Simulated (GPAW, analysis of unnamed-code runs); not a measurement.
# Be2C (Fm-3m), nudged elastic band: V_Be hop (2.2 Å) (q = 0) (GPAW)

Aim: the barrier of one jump in Be2C (Fm-3m) at charge 0: V_Be hop (2.2 Å). The model is a cell of 48 host atoms with 1 Be taken out; Be is the atom that moves.

Main program and level: GPAW 26.7.0; GPAW plane-wave PAW DFT, PBE; nudged elastic band between two relaxed defect structures.

### 1. The structure

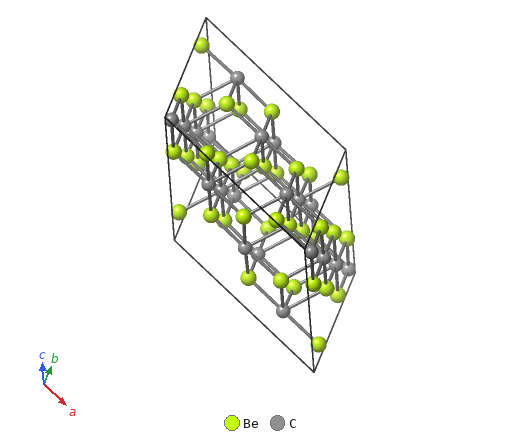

The cell as given, slightly off an axis (beryllium green, carbon grey). Some periodic images of atoms are drawn too.

The cell holds 47 atoms: 31 Be and 16 C. Its edges and angles: a = 7.531 Å, b = 7.531 Å, c = 7.531 Å, α = 109.5°, β = 109.5°, γ = 109.5°. It derives from Be2C (space group Fm-3m). Nearest the centre at fractional (0.250, 0.625, 0.625): Be23 at 1.11 Å, C43 at 1.51 Å, C34 at 1.54 Å, Be3 at 2.41 Å, Be18 at 2.41 Å, Be26 at 2.41 Å, Be4 at 2.43 Å, Be17 at 2.44 Å.

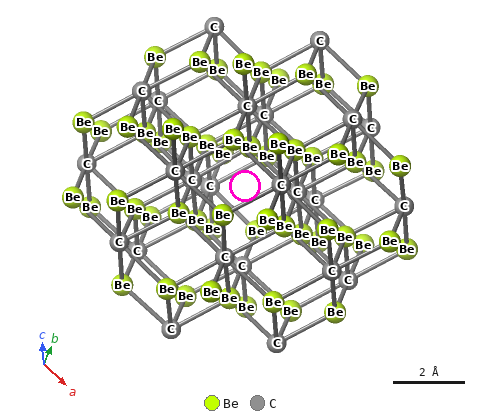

The atoms within 5 Å of the centre. A ring marks the middle of the ideal hop wherever no atom is near it.

The cell's shortest repeat is 7.5 Å.

### 2. Relaxation of the start point, charge 0

A barrier is counted from a minimum, so both ends are relaxed first. Small random displacements break the symmetry of the ideal sites, so that the defect can distort if it gains by it.

run.py reads:

```python
import numpy as np
from ase.io import read, write
from ase.parallel import parprint, world
from gpaw import GPAW, PW
from ase.optimize import BFGS

atoms = read('POSCAR')
calc = GPAW(mode=PW(520),
            xc='PBE',
            kpts={'size': (1, 1, 1), 'gamma': True},
            occupations={'name': 'fermi-dirac', 'width': 0.001},
            nbands=71,
            convergence={'density': 1e-05, 'forces': 0.001},
            maxiter=150,
            symmetry='off',
            txt='gpaw.txt')
atoms.calc = calc
opt = BFGS(atoms, trajectory='relax.traj', logfile='-')
done = opt.run(fmax=0.02, steps=80)
parprint('Converged:', done)
energy = atoms.get_potential_energy()
forces = atoms.get_forces()
parprint(f'Energy: {energy:.6f} eV, largest force {np.linalg.norm(forces, axis=1).max():.4f} eV/A')
calc.write('gs.gpw')
write('final.xyz', atoms)
for s in range(calc.get_number_of_spins()):
    parprint('Levels (eV), spin', s, calc.get_eigenvalues(kpt=0, spin=s)[-16:].round(3))
```

POSCAR reads:

```
Be C 
 1.0000000000000000
    -4.3478587242485922    4.3478587242485887    4.3478587242485762
     4.3478587242485851   -4.3478587242486029    4.3478587242485762
     4.3478587242485940    4.3478587242486135   -4.3478587242485762
 Be  C  
  31  16
Direct
 -0.0015162386720558 -0.0034317864830079  0.2455252566601570
  0.0048656593592646  0.2523407975239196  0.0021208436112789
  0.0037813223825088  0.5037328046852099  0.7506823330920662
  0.0026116902964132  0.7513825889274706  0.4979673156063595
  0.2486181439826630  0.0008596242306571 -0.0037039028662622
  0.2500466237009489  0.2539719833639102  0.7499222321938263
  0.2463057931925951  0.7501557117441925  0.2470299476877741
  0.5016301899109393  0.0028360221767564  0.7547241237820698
  0.5001922767784998  0.2533709989189953  0.4986753818199027
  0.5036476727554690  0.4990261704811018  0.2506859989844462
  0.4997702136789061  0.7505362284021341  0.0040337762655082
  0.7529663487914560  0.0041416260344500  0.5042984449471499
  0.7540560088469229  0.2519507125158784  0.2542151514042684
  0.7478726168289959  0.4965697911119381  0.0009536150877123
  0.7478153020667315  0.7506586325805066  0.7526476619309712
  0.0018044481751358 -0.0026776417380180  0.7512280046873030
  0.0029708759417042  0.2482767033434178  0.5013289379598391
  0.0048567769169210  0.5022532144124779  0.2527119951951433
  0.0013626060895881  0.7466417909615554 -0.0003082971112624
  0.2467509711686753 -0.0019739589942137  0.4953054027646684
  0.2520680334095420  0.2535377860446548  0.2545973909738985
  0.2495334471397625  0.5028664594313548 -0.0018803073798889
  0.2474222438646151  0.7508032506226398  0.7521560804414624
  0.5020529062400562  0.0024599267970824  0.2548559360746527
  0.5029234993008227  0.2488828093798290 -0.0014618550882742
  0.5007275661766273  0.5037408538933758  0.7491701133323503
  0.5044839629656819  0.7519795319277863  0.5037051706278380
  0.7464558567227109 -0.0040357965414414 -0.0008117914824204
  0.7508006637922434  0.2469408790359159  0.7470553026473871
  0.7515638232402869  0.5047071165222634  0.5028279308776834
  0.7460460353785634  0.7471390908023350  0.2455483081694397
  0.0027425391612935  0.0017283231476610  0.0047678005753748
 -0.0002114880614783  0.2518710592687287  0.7470366030065310
  0.0002075120937452  0.4969174441989440  0.4964308024584396
  0.0033570895026877  0.7538720635149665  0.2503899443192033
  0.2499537035162795 -0.0029720212767136  0.7461410557640840
  0.2453346884915108  0.2476404609344046  0.4964926079983957
  0.2484197935431856  0.4953248047080799  0.2470270461393848
  0.2512519584627921  0.7472822035844230  0.0017218868180619
  0.4977293154320349  0.0012896359221066  0.5023572517555245
  0.5000367208304707  0.2542117336226132  0.2509279877677289
  0.5012649104270845  0.5039292843816155 -0.0005361310970535
  0.4962628773441299  0.7507991975035546  0.7485381239739727
  0.7468192721551428  0.0010217699581710  0.2510296243860641
  0.7506918159608506  0.2542485705172488  0.0002282672748870
  0.7513749093314638  0.5008023980051012  0.7545464715767840
  0.7485431235606870  0.7474218458858264  0.4952766054084687
```

On the command line:

```console
> OMP_NUM_THREADS=1 mpirun -n 8 gpaw python run.py > stdout
```

Output:

```text
[shortened: banners, details of potentials and solvers, and blank lines are left out]
Input parameters:
  mode=PW(ecut=520.0),
  convergence={'density': 1e-05, 'forces': 0.001},
  kpts=MonkhorstPack(size=(1, 1, 1), gamma=True),
  maxiter=150,
  nbands=71,
  occupations=Occupations(name='fermi-dirac', width=0.001),
  symmetry=Symmetry(point_group=False, time_reversal=False),
  xc=XC(name='PBE')
Atoms  # Å, Bohr magnetons
|    | symbol |         x |         y |         z |    initial magnetic moments |
|  0 |     Be |  1.059181 |  1.075838 | -1.089022 | ( 0.0000,  0.0000,  0.0000) |
|  1 |     Be |  1.085208 | -1.066766 |  1.109076 | ( 0.0000,  0.0000,  0.0000) |
|  2 |     Be |  5.437579 |  1.090142 | -1.057261 | ( 0.0000,  0.0000,  0.0000) |
|  3 |     Be |  5.420642 | -1.090459 |  1.113169 | ( 0.0000,  0.0000,  0.0000) |
|  4 |     Be | -1.093323 |  1.061115 |  1.100798 | ( 0.0000,  0.0000,  0.0000) |
|  5 |     Be |  3.277623 |  3.243489 | -1.069154 | ( 0.0000,  0.0000,  0.0000) |
|  6 |     Be |  3.264720 | -1.116617 |  3.258423 | ( 0.0000,  0.0000,  0.0000) |
|  7 |     Be |  1.112747 |  5.450120 | -1.088086 | ( 0.0000,  0.0000,  0.0000) |
[...]
Unit cell  # Å
| periodic |         x |         y |         z |  lengths |     angles |
|      yes | -4.347859 |  4.347859 |  4.347859 | 7.530712 | 109.471221 |
|      yes |  4.347859 | -4.347859 |  4.347859 | 7.530712 | 109.471221 |
|      yes |  4.347859 |  4.347859 | -4.347859 | 7.530712 | 109.471221 |
Number of symmetries: 1
|   | kind |            matrix            |
| 0 |  E   |  1, 0, 0,  0, 1, 0,  0, 0, 1 |
BZ-sampling:
  Number of BZ points: 1
  Number of IBZ points: 1
  Monkhorst-Pack size: [1, 1, 1]
  Monkhorst-Pack shift: [0, 0, 0]
K-points  # in reciprocal-cell coordinates
|   |                                coordinates |     weight |
| 0 | (  0.00000000,   0.00000000,   0.00000000) | 1.00000000 |
Plane wave coefficients: 4391
Cutoff: 520.0 eV
Spin-components: 1 (collinear spins)
Bands:           71
Projectors:      173
Spin-degeneracy: 2
Datatype:        float64
Density:
  Valence electrons: 126.0
  Components: 1
  Grid points: [40 40 40]
  Charge: 0.0  # |e|
Potential:
  Grid points: [40 40 40]
species:
  Be:
    valence: 2
    | kind |    occ | energy [eV] | rcut [Å] |
    |   2s |  2.000 |      -5.610 |    0.794 |
    |   2p |  0.000 |      -2.018 |    0.794 |
    |    s |        |      21.602 |    0.794 |
    Using partial waves for Be as LCAO basis
  C:
    valence: 4
    | kind |    occ | energy [eV] | rcut [Å] |
    |   2s |  2.000 |     -13.751 |    0.635 |
    |   2p |  2.000 |      -5.284 |    0.635 |
    |    s |        |      13.461 |    0.635 |
    |    p |        |      21.927 |    0.635 |
    |    d |        |       0.000 |    0.635 |
    Using partial waves for C as LCAO basis
Reference energy: -28785.784030  # eV
eigensolver:
  Converge bands: occupied
  niter=2
density mixing:
  MSR1-Mixer
  Pratt-step length: 0.05
  Old densities: 10
  SVD Regularization: 0.005
  Good broyden scale: 1.0
  Trust region scale: 1.0
  Backstep threshold: 4.0
  History deletion threshold: 6.0
  Fourier metric: weight=20.0, sigma=0.015
occupation numbers:
  Fermi-Dirac:
    width: 0.0010  # eV
poisson solver:
  ecut: 4160.0  # eV
xc functional:
Initialization done in: 1.236 s
convergence criteria:
maximum number of iterations: 150
SCF iterations
|iter     | |      energy | eigst |  dens |force |
|iter:   1| | -278.889772 | +0.04 |       |      |
|iter:   2| | -275.835172 | -1.80 | -0.69 |      |
|iter:   3| | -267.968651 | -0.56 | -0.74 |      |
|iter:   4| | -266.337700 | -0.92 | -1.17 |      |
|iter:   5| | -265.622742 | -1.69 | -1.39 |      |
|iter:   6| | -265.648632 | -2.46 | -1.67 |      |
|iter:   7| | -265.641338c| -2.77 | -1.64 |      |
|iter:   8| | -265.628485c| -3.20 | -1.78 |      |
|iter:   9| | -265.607063c| -3.73 | -1.81 |      |
[...]
|iter:  24| | -265.582111c| -7.31 | -2.72 |      |
|iter:  25| | -265.582121c| -7.44c| -3.71 |      |
|iter:  26| | -265.582113c| -7.56c| -3.79 |      |
|iter:  27| | -265.582113c| -8.21c| -4.16 |      |
|iter:  28| | -265.582112c| -8.72c| -4.57 |      |
|iter:  29| | -265.582112c| -9.32c| -4.85 |      |
|iter:  30| | -265.582112c| -9.85c| -4.77 |      |
|iter:  31| | -265.582112c|-10.44c| -5.56c|      |
|iter:  32| | -265.582112c| -9.90c| -5.59c|-3.51c|
Converged in 32 steps
SCF loop duration: 8.647 s (0.270 s/step)
Energy contributions relative to reference atoms: (reference = -28785.784030)
Energy contributions:
  Kinetic:         222.466196
  Coulomb:        -156.961104
  Zero:             -1.577766
  External:          0.000000
  Xc:             -329.507675
  Entropy:          -0.003529
  Spinorbit:         0.000000
  Free energy:    -265.583877
  Extrapolated:   -265.582112
dipole moment: (18.513153, -33.441430, -52.815587)  # |e|*Ang
Fermi level: 8.578
Eigenvalues  # (at kpt = [0.000, 0.000, 0.000])
| band index |      eig [eV] | occ [0-2] |
|          0 |        -6.582 |     2.000 |
[...]
Gap: 0.001 eV
Transition (v -> c):
  (s=0, k=0, n=62, [0.00, 0.00, 0.00]) -> (s=0, k=0, n=63, [0.00, 0.00, 0.00])
No difference between direct/indirect transitions
Forces  # eV/Ang
|        x |        y |        z |
|  0.74078 |  0.21731 |  0.44750 |  # Be   0
|  0.42157 |  0.19427 |  0.08407 |  # Be   1
| -0.49954 | -0.39494 |  0.02753 |  # Be   2
| -0.33553 |  0.27182 | -0.28608 |  # Be   3
|  0.31890 |  0.43123 | -0.04522 |  # Be   4
| -0.36125 | -0.15635 |  0.34741 |  # Be   5
| -0.19549 |  0.92160 | -0.22054 |  # Be   6
| -0.64081 | -0.10482 | -0.22517 |  # Be   7
[...]
Atoms  # Å, Bohr magnetons
|    | symbol |         x |         y |         z |    initial magnetic moments |
|  0 |     Be |  1.069763 |  1.078942 | -1.082630 | ( 0.0000,  0.0000,  0.0000) |
|  1 |     Be |  1.091230 | -1.063991 |  1.110277 | ( 0.0000,  0.0000,  0.0000) |
|  2 |     Be |  5.430443 |  1.084500 | -1.056868 | ( 0.0000,  0.0000,  0.0000) |
|  3 |     Be |  5.415848 | -1.086575 |  1.109082 | ( 0.0000,  0.0000,  0.0000) |
|  4 |     Be | -1.088767 |  1.067275 |  1.100152 | ( 0.0000,  0.0000,  0.0000) |
|  5 |     Be |  3.272462 |  3.241255 | -1.064191 | ( 0.0000,  0.0000,  0.0000) |
|  6 |     Be |  3.261927 | -1.103451 |  3.255272 | ( 0.0000,  0.0000,  0.0000) |
|  7 |     Be |  1.103593 |  5.448623 | -1.091303 | ( 0.0000,  0.0000,  0.0000) |
[...]
Unit cell  # Å
| periodic |         x |         y |         z |  lengths |     angles |
[...]
Gap: 0.180 eV
[...]
Forces  # eV/Ang
|        x |        y |        z |
[...]
SCF iterations
|iter     | |      energy | eigst |  dens |force |
[...]
Converged in 10 steps
[...]
Energy contributions relative to reference atoms: (reference = -28785.784030)
Energy contributions:
  Kinetic:         224.152093
  Coulomb:        -159.365565
  Zero:             -1.575667
  External:          0.000000
  Xc:             -330.391725
  Entropy:          -0.000000
[...]
Free energy:    -267.180865
  Extrapolated:   -267.180865
[...]
Fermi level: 8.462
[...]
| band index |      eig [eV] | occ [0-2] |
[...]
Gap: 0.165 eV
[...]
Forces  # eV/Ang
|        x |        y |        z |
[...]
SCF iterations
|iter     | |      energy | eigst |  dens |force |
[...]
Converged in 10 steps
[...]
Energy contributions relative to reference atoms: (reference = -28785.784030)
Energy contributions:
  Kinetic:         224.351334
  Coulomb:        -159.530120
  Zero:             -1.575475
  External:          0.000000
  Xc:             -330.437517
  Entropy:          -0.000000
[...]
Free energy:    -267.191779
  Extrapolated:   -267.191779
[...]
Fermi level: 8.462
[...]
| band index |      eig [eV] | occ [0-2] |
[...]
Gap: 0.166 eV
[...]
Forces  # eV/Ang
|        x |        y |        z |
[...]
SCF iterations
|iter     | |      energy | eigst |  dens |force |
[...]
Converged in 10 steps
[...]
Energy contributions relative to reference atoms: (reference = -28785.784030)
Energy contributions:
  Kinetic:         224.424030
  Coulomb:        -159.594904
  Zero:             -1.575033
  External:          0.000000
  Xc:             -330.453241
  Entropy:          -0.000000
[...]
Free energy:    -267.199148
  Extrapolated:   -267.199148
[...]
Fermi level: 8.462
[...]
| band index |      eig [eV] | occ [0-2] |
[...]
Gap: 0.177 eV
[...]
Forces  # eV/Ang
|        x |        y |        z |
[...]
SCF iterations
|iter     | |      energy | eigst |  dens |force |
[...]
Converged in 9 steps
[...]
Energy contributions relative to reference atoms: (reference = -28785.784030)
Energy contributions:
  Kinetic:         224.375725
  Coulomb:        -159.560271
  Zero:             -1.574632
  External:          0.000000
  Xc:             -330.443485
  Entropy:          -0.000000
[...]
Free energy:    -267.202663
  Extrapolated:   -267.202663
[...]
Fermi level: 8.462
[...]
| band index |      eig [eV] | occ [0-2] |
[...]
Gap: 0.188 eV
[...]
Forces  # eV/Ang
|        x |        y |        z |
[...]
SCF iterations
|iter     | |      energy | eigst |  dens |force |
[...]
Converged in 9 steps
[...]
Energy contributions relative to reference atoms: (reference = -28785.784030)
Energy contributions:
  Kinetic:         224.304860
  Coulomb:        -159.503951
  Zero:             -1.574468
  External:          0.000000
  Xc:             -330.430376
  Entropy:          -0.000000
[...]
Free energy:    -267.203936
  Extrapolated:   -267.203936
[...]
Fermi level: 8.462
[...]
| band index |      eig [eV] | occ [0-2] |
[...]
Gap: 0.191 eV
[...]
Forces  # eV/Ang
|        x |        y |        z |
[...]
SCF iterations
|iter     | |      energy | eigst |  dens |force |
[...]
Converged in 9 steps
[...]
Energy contributions relative to reference atoms: (reference = -28785.784030)
Energy contributions:
  Kinetic:         224.251818
  Coulomb:        -159.460049
  Zero:             -1.574416
  External:          0.000000
  Xc:             -330.422123
  Entropy:          -0.000000
[...]
Free energy:    -267.204770
  Extrapolated:   -267.204770
[...]
Fermi level: 8.462
[...]
| band index |      eig [eV] | occ [0-2] |
[...]
Gap: 0.192 eV
[...]
Forces  # eV/Ang
|        x |        y |        z |
[...]
SCF iterations
|iter     | |      energy | eigst |  dens |force |
[...]
Converged in 9 steps
[...]
Energy contributions relative to reference atoms: (reference = -28785.784030)
Energy contributions:
  Kinetic:         224.235520
  Coulomb:        -159.444376
  Zero:             -1.574441
  External:          0.000000
  Xc:             -330.422073
  Entropy:          -0.000000
[...]
Free energy:    -267.205371
  Extrapolated:   -267.205371
[...]
Fermi level: 8.462
[...]
| band index |      eig [eV] | occ [0-2] |
[...]
Gap: 0.191 eV
[...]
Forces  # eV/Ang
|        x |        y |        z |
[...]
SCF iterations
|iter     | |      energy | eigst |  dens |force |
[...]
Converged in 8 steps
[...]
Energy contributions relative to reference atoms: (reference = -28785.784030)
Energy contributions:
  Kinetic:         224.254755
  Coulomb:        -159.457380
  Zero:             -1.574507
  External:          0.000000
  Xc:             -330.428559
  Entropy:          -0.000000
[...]
Free energy:    -267.205691
  Extrapolated:   -267.205691
[...]
Fermi level: 8.462
[...]
| band index |      eig [eV] | occ [0-2] |
[...]
Gap: 0.190 eV
[...]
Forces  # eV/Ang
|        x |        y |        z |
[...]
SCF iterations
|iter     | |      energy | eigst |  dens |force |
|iter:   1| | -267.205873c| -5.27 |       |      |
|iter:   2| | -267.205864c| -7.05 | -3.66 |      |
|iter:   3| | -267.205836c| -6.43 | -3.72 |      |
|iter:   4| | -267.205832c| -7.18 | -4.07 |      |
|iter:   5| | -267.205832c| -7.50c| -4.51 |      |
|iter:   6| | -267.205832c| -7.92c| -4.89 |      |
|iter:   7| | -267.205832c| -8.59c| -5.30c|-1.71 |
|iter:   8| | -267.205832c| -9.16c| -5.72c|-3.46c|
Converged in 8 steps
SCF loop duration: 2.405 s (0.301 s/step)
Energy contributions relative to reference atoms: (reference = -28785.784030)
Energy contributions:
  Kinetic:         224.279607
  Coulomb:        -159.476067
  Zero:             -1.574563
  External:          0.000000
  Xc:             -330.434809
  Entropy:          -0.000000
  Spinorbit:         0.000000
  Free energy:    -267.205832
  Extrapolated:   -267.205832
dipole moment: (7.892109, -26.026270, -24.851259)  # |e|*Ang
Fermi level: 8.462
Eigenvalues  # (at kpt = [0.000, 0.000, 0.000])
| band index |      eig [eV] | occ [0-2] |
|          0 |        -6.504 |     2.000 |
[...]
Gap: 0.190 eV
Transition (v -> c):
  (s=0, k=0, n=62, [0.00, 0.00, 0.00]) -> (s=0, k=0, n=63, [0.00, 0.00, 0.00])
No difference between direct/indirect transitions
Forces  # eV/Ang
|        x |        y |        z |
|  0.00492 | -0.00306 |  0.00300 |  # Be   0
|  0.00747 |  0.00397 |  0.01085 |  # Be   1
| -0.00289 | -0.00562 |  0.00011 |  # Be   2
|  0.00269 |  0.00415 |  0.00381 |  # Be   3
| -0.00730 | -0.00652 | -0.00183 |  # Be   4
|  0.00223 | -0.00527 |  0.00485 |  # Be   5
|  0.00413 | -0.00158 |  0.00459 |  # Be   6
| -0.00284 |  0.00178 |  0.00408 |  # Be   7
```

Run time: 60 s. Hardware: 8 MPI ranks of Arm Neoverse V2, shared host; peak memory 1.9 GiB.

Step by step:

| step | energy less that of the first step (eV) |
| --- | --- |
| 0 | 0.0000 |
| 1 | -0.5588 |
| 2 | -1.3348 |
| 3 | -1.4191 |
| 4 | -1.5807 |
| 5 | -1.5988 |
| 6 | -1.6097 |
| 7 | -1.6170 |
| 8 | -1.6206 |
| 9 | -1.6218 |
| 10 | -1.6227 |
| 11 | -1.6233 |
| 12 | -1.6236 |
| 13 | -1.6237 |

The atoms that moved most (Å):

```csv
atom,dx,dy,dz,length
Be23,-0.220,0.019,0.008,0.221
Be27,-0.017,-0.014,-0.208,0.209
Be18,-0.012,0.175,-0.029,0.178
C34,0.092,-0.059,-0.056,0.123
Be17,0.004,-0.014,0.120,0.120
C43,0.050,0.083,0.071,0.120
Be26,-0.020,-0.101,-0.032,0.108
C37,-0.051,0.084,-0.040,0.106
```

Neighbours of Be23 at the end:

```csv
atom,distance (Å)
C43,1.820
C34,1.820
C39,1.972
C36,2.005
Be11,2.146
Be3,2.146
Be8,2.200
Be4,2.201
```

This step gave:

| Item | Value |
| --- | --- |
| highest filled level | 8.390 eV |
| lowest empty level | 8.581 eV |
| r.m.s. move of the farther half of the atoms | 0.02889 Å |
| largest move from the ideal geometry of this structure, a common shift of the far atoms taken out | 0.2080 Å |

The relaxation gained 1.624 eV and ended with a largest force component of 0.016 eV/Å.

[end of part 1 of 3]

[Logs are printed without paths, hosts, clocks, repeated set-up lines and the standing remarks that a program may print on its own settings, such as how far it seeks lower states.]

[Hosts, paths, dates, database ids (printed as entryN), source tags and the programs' standing remarks are cut or masked in the printed files.]
